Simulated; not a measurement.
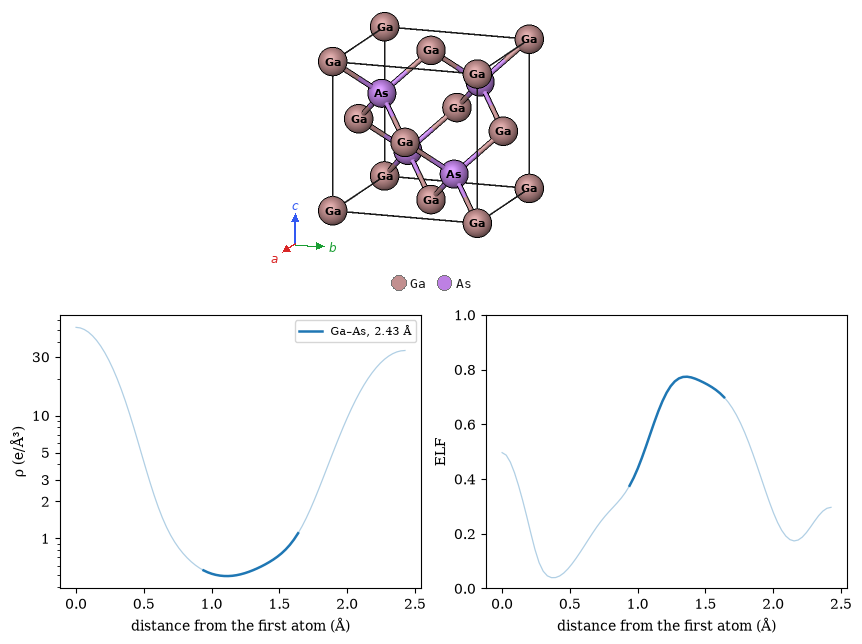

GaAs. Valence charge density (pseudo) and electron localisation function along straight lines between neighbouring atoms. Thin, pale parts lie inside the atomic spheres. The structure is drawn too.

Space group F-43m; a structure from a database of computed crystals, not necessarily the ambient phase.

Theory: DFT LDA, scalar-relativistic, plane waves, PAW.

The density is the valence pseudo-density of a PAW calculation; it isn't the true density close to the nuclei.

What kind of bonding do the profiles show?

Ga–As (2.43 Å): ρ is about 0.51 e/Å³ halfway; the ELF peaks at about 0.75 between the atoms: a shared electron pair.

Time and hardware: the LDA cell relaxation behind this needed 19 s of wall time on 4 threads of Intel Xeon at 2.7 GHz. Shared host; development build.
